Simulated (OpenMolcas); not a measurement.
# Multiconfigurational calculation for Cr⁴⁺

- system: Cr⁴⁺, among 4 point charges of −1.25 e at 1.99 Å, tetrahedron (Td), whose field is part of the energies.
- method: state-averaged SS-CASPT2, IPEA shift 0.25, imaginary shift 0.1 hartree, closed shells 3s 3p correlated, active space 2 electrons in the shell 3d, basis ANO-RCC-VDZP, DKH2 scalar Hamiltonian, spin-orbit coupling by RASSI with atomic mean-field integrals (OpenMolcas)

Summary:

- outcome: converged; degenerate states are split by up to 451 cm⁻¹
- energy of the lowest spin-free term: −1051.54860 hartree
- energy of the lowest spin-orbit level: −1051.54997 hartree
- CASPT2 correlation energy: −0.2262 hartree
- largest spread among components of a term: 450.6 cm⁻¹
- lowest reference weight: 0.956
- hardware: 1 thread of Arm Neoverse V2, 24 GiB of memory available, shared host
- wall time: 1.8 s

Remarks:

The components of ¹T1, which symmetry makes degenerate, are split by 451 cm⁻¹ in CASPT2, and those of 3 more by over 50 cm⁻¹. This is an artefact; the levels of such states rest on averages and are uncertain by about as much. Caveats: point charges lack covalency, field too small at true ligand charges.

Input file:
```
&GATEWAY
Coord
1

Cr 0.0 0.0 0.0
Basis=ANO-RCC-VDZP
Group=NoSym
NoMove
AngMom=0.0 0.0 0.0
AMFI
XField
4 Angstrom 0
1.148927 1.148927 1.148927 -1.250000
1.148927 -1.148927 -1.148927 -1.250000
-1.148927 1.148927 -1.148927 -1.250000
-1.148927 -1.148927 1.148927 -1.250000
&SEWARD
&RASSCF
FileOrb=start.orb
Symmetry=1
Spin=3
nActEl=2 0 0
Inactive=9
Ras2=5
CIRoot=10 10 1
SDav=10
CIMx=300
Iter=120 100
PrWF=0.3
OrbListing=Nothing
MaxOrb=0
>>> COPY $Project.JobIph JOB001
&RASSCF
FileOrb=start.orb
Symmetry=1
Spin=1
nActEl=2 0 0
Inactive=9
Ras2=5
CIRoot=15 15 1
SDav=15
CIMx=300
Iter=120 100
PrWF=0.3
OrbListing=Nothing
MaxOrb=0
>>> COPY $Project.JobIph JOB002
&RASSI
NrOfJobIphs=2 10 15
1 2 3 4 5 6 7 8 9 10
1 2 3 4 5 6 7 8 9 10 11 12 13 14 15
IphNames
JOB001
JOB002
EJob
SpinOrbit
DIPRint=1.0
SOCoupling=1000.0
Subsets=2
Property=9
'ANGMOM' 1 'ANGMOM' 2 'ANGMOM' 3 'MLTPL  1' 1 'MLTPL  1' 2 'MLTPL  1' 3
'AMFI' 1 'AMFI' 2 'AMFI' 3
SOProperty=3
'ANGMOM' 1 'ANGMOM' 2 'ANGMOM' 3
>>> COPY JOB001 $Project.JobIph
&CASPT2
Multistate=10 1 2 3 4 5 6 7 8 9 10
NoMult
Frozen=5
IPEA=0.25
Imaginary=0.1
MaxIter=60
WThr=0.0 0.3 0.05
PrWF=0.5
NoMix
>>> COPY JOB002 $Project.JobIph
&CASPT2
Multistate=15 1 2 3 4 5 6 7 8 9 10 11 12 13 14 15
NoMult
Frozen=5
IPEA=0.25
Imaginary=0.1
MaxIter=60
WThr=0.0 0.3 0.05
PrWF=0.5
NoMix
```

The file start.orb holds starting orbitals from an earlier step. A driver script formed the levels outside the program, from RASSI's spin-orbit matrix and the CASPT2 energies (for multi-state variants, the effective Hamiltonian), averaged over the components of each term or state. The log and the time are those of the CASPT2 step.

Run as:
```bash
OMP_NUM_THREADS=1 MOLCAS_MEM=1689 MOLCAS_PROJECT=a pymolcas a.inp > a.log  # once for each step of the input, in one work folder
```

Log (extracts):
```
--- CASPT2 ---
Orbital specifications:
      -----------------------

      Symmetry species                           1
                                                 a
      Frozen orbitals                            5
      Inactive orbitals                          4
      Active orbitals                            5
      Secondary orbitals                        20
      Deleted orbitals                           0
      Number of basis functions                 34
Type of calculation                        SS-CASPT2
      Fock operator                              state-specific
      IPEA shift                                 0.25
      Real shift                                 0.00
      Imaginary shift                            0.10
      The input orbitals will be transformed to quasi-canonical
Reference energy:       -1051.3224445916
      E2 (Non-variational):      -0.2260972064
      Shift correction:          -0.0000603351
      E2 (Variational):          -0.2261575415
      Total energy:           -1051.5486021331
      Residual norm:              0.0000000336
      Reference weight:           0.96558
      Contributions to the CASPT2 correlation energy
      Active & Virtual Only:         -0.0030358231
      One Inactive Excited:          -0.0761250007
      Two Inactive Excited:          -0.1469363827
Reference energy:       -1051.3184653853
      E2 (Non-variational):      -0.2273441198
      Shift correction:          -0.0000618955
      E2 (Variational):          -0.2274060153
      Total energy:           -1051.5458714006
      Residual norm:              0.0000001238
      Reference weight:           0.96512
      Contributions to the CASPT2 correlation energy
      Active & Virtual Only:         -0.0032037271
      One Inactive Excited:          -0.0767519392
      Two Inactive Excited:          -0.1473884536
::    CASPT2 Root  1     Total energy:  -1051.54860213
::    CASPT2 Root  2     Total energy:  -1051.54587140
::    CASPT2 Root  3     Total energy:  -1051.54561102
::    CASPT2 Root  4     Total energy:  -1051.54493606
::    CASPT2 Root  5     Total energy:  -1051.54262668
::    CASPT2 Root  6     Total energy:  -1051.54332878
::    CASPT2 Root  7     Total energy:  -1051.54309633
::    CASPT2 Root  8     Total energy:  -1051.47268137
::    CASPT2 Root  9     Total energy:  -1051.47262234
::    CASPT2 Root 10     Total energy:  -1051.47273911
--- CASPT2 ---
Orbital specifications:
      -----------------------

      Symmetry species                           1
                                                 a
      Frozen orbitals                            5
      Inactive orbitals                          4
      Active orbitals                            5
      Secondary orbitals                        20
      Deleted orbitals                           0
      Number of basis functions                 34
Type of calculation                        SS-CASPT2
      Fock operator                              state-specific
      IPEA shift                                 0.25
      Real shift                                 0.00
      Imaginary shift                            0.10
      The input orbitals will be transformed to quasi-canonical
Reference energy:       -1051.2467793670
      E2 (Non-variational):      -0.2416808654
      Shift correction:          -0.0000736626
      E2 (Variational):          -0.2417545280
      Total energy:           -1051.4885338950
      Residual norm:              0.0000001311
      Reference weight:           0.96139
      Contributions to the CASPT2 correlation energy
      Active & Virtual Only:         -0.0080979308
      One Inactive Excited:          -0.0775147664
      Two Inactive Excited:          -0.1560681683
Reference energy:       -1051.2467793670
      E2 (Non-variational):      -0.2416482104
      Shift correction:          -0.0000736326
      E2 (Variational):          -0.2417218430
      Total energy:           -1051.4885012100
      Residual norm:              0.0000001337
      Reference weight:           0.96140
      Contributions to the CASPT2 correlation energy
      Active & Virtual Only:         -0.0080979471
      One Inactive Excited:          -0.0775153762
      Two Inactive Excited:          -0.1560348870
::    CASPT2 Root  1     Total energy:  -1051.48853390
::    CASPT2 Root  2     Total energy:  -1051.48850121
::    CASPT2 Root  3     Total energy:  -1051.48602606
::    CASPT2 Root  4     Total energy:  -1051.48626850
::    CASPT2 Root  5     Total energy:  -1051.48624737
::    CASPT2 Root  6     Total energy:  -1051.44526616
::    CASPT2 Root  7     Total energy:  -1051.44313895
::    CASPT2 Root  8     Total energy:  -1051.44153466
::    CASPT2 Root  9     Total energy:  -1051.44358796
::    CASPT2 Root 10     Total energy:  -1051.44248896
::    CASPT2 Root 11     Total energy:  -1051.44248593
::    CASPT2 Root 12     Total energy:  -1051.44053688
::    CASPT2 Root 13     Total energy:  -1051.44043094
::    CASPT2 Root 14     Total energy:  -1051.44032406
::    CASPT2 Root 15     Total energy:  -1051.30430684
```

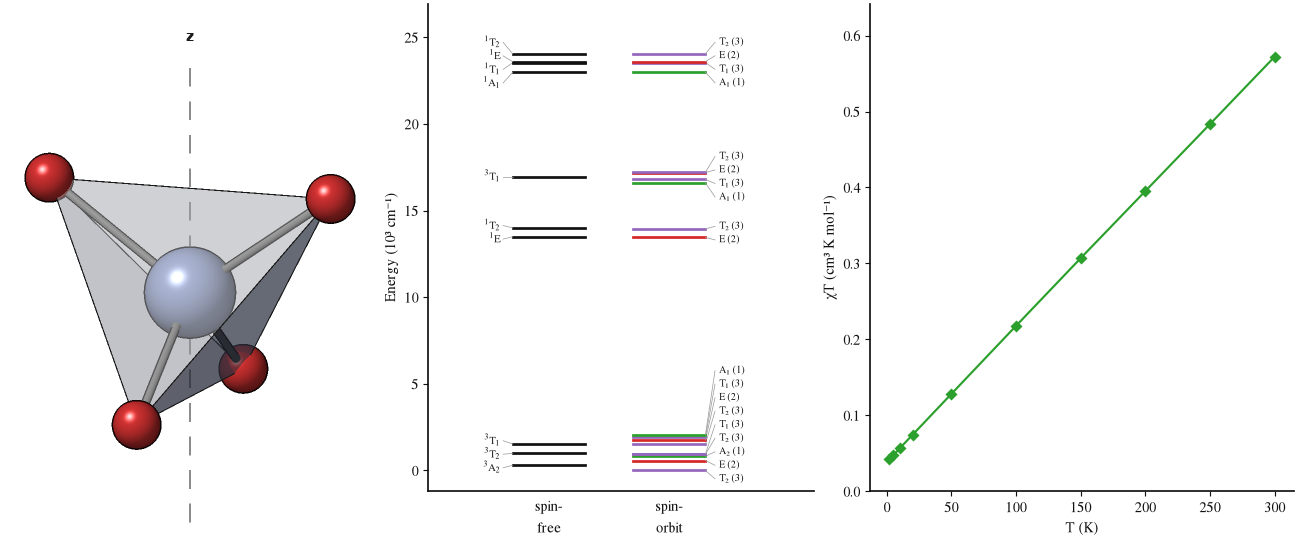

Fig. 1: Cr⁴⁺ (3d²) among 4 point charges of −1.25 e at 1.99 Å, arranged as: tetrahedron (Td), with its levels and susceptibility. Labels give the representation in O, Td, D4 or D3 as the site allows (double group for half-integer spin) where it could be assigned and, in brackets, the degeneracy; spin-free states, where drawn, share the zero of the spin-orbit levels. Powder susceptibility by Van Vleck's formula. The ground level is T₂, 3-fold degenerate, 100 % from states of spin multiplicity 3. The next level lies at 574 cm⁻¹ (E). The lowest spin-free state is ³A₂, from the free-ion F term; of the same spin there follow at 687 cm⁻¹ (³T₂), 1,230 cm⁻¹ (³T₁) and 16,700 cm⁻¹ (³T₁) above it. χT is 0.0422 cm³ K mol⁻¹ at 2 K and 0.572 at 300 K, an effective moment of 2.14 μB.
